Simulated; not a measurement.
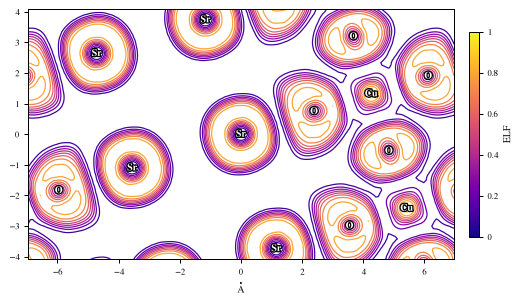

Figure 1: Sr₂CuO₃. Electron localisation function on the (010) plane of the cell of the magnetic structure.

Space group Immm; spin-polarised.

The calculation used an electronic-structure code, DFT r2SCAN, scalar-relativistic, plane waves, PAW.

In a PAW calculation such maps are meaningful between the atoms, not at the nuclei.

```
CELL_PARAMETERS angstrom
0.00001 3.91526 12.63932
-3.51046 0.00000 0.00000
0.00000 -7.83028 -0.00008
ATOMIC_POSITIONS crystal
Sr 0.14717 0.50000 0.32358
Sr 0.64717 0.00000 0.32358
Sr 0.14717 0.50000 0.82358
Sr 0.64717 0.00000 0.82358
Sr 0.85283 0.50000 0.67642
Sr 0.35283 0.00000 0.67642
Sr 0.85283 0.50000 0.17642
Sr 0.35283 0.00000 0.17642
Cu 0.50000 0.50000 0.50000
Cu 0.00000 0.00000 0.50000
Cu 0.50000 0.50000 0.00000
Cu 0.00000 0.00000 0.00000
O 0.34557 0.50000 0.42278
O 0.84557 0.00000 0.42278
O 0.34557 0.50000 0.92278
O 0.84557 0.00000 0.92278
O 0.65443 0.50000 0.57722
O 0.15443 0.00000 0.57722
O 0.65443 0.50000 0.07722
O 0.15443 0.00000 0.07722
O 0.50000 0.50000 0.75000
O 0.00000 0.00000 0.75000
O 0.50000 0.50000 0.25000
O 0.00000 0.00000 0.25000
```

Read the bonding off the picture.

Answer. The section cuts through Sr, Cu and O sites. Cu–O (1.95 Å): the ELF peaks at about 0.80 in the valence shell of O, 0.6 Å from its nucleus, and is about 0.25 at the midpoint; no localised pair shows between them. Sr–O (2.51 Å): the ELF is about 0.05 at the midpoint: a closed-shell, largely ionic contact. The features right at Sr and Cu lie inside the PAW spheres, where the map follows smoothed inner orbitals and isn't to be read closely.

The r2SCAN cell relaxation behind this (12 atoms in its input) took 2.6 min of wall time on 8 threads of Arm Neoverse V1, with a peak memory of 2.2 GiB. The command was `dft run input.yaml --threads 8 --pin off --max-ram 16384MiB --backend cpu --events-out ev --progress --plain --runs-dir out`. The host was shared with other jobs. The program was a development build.
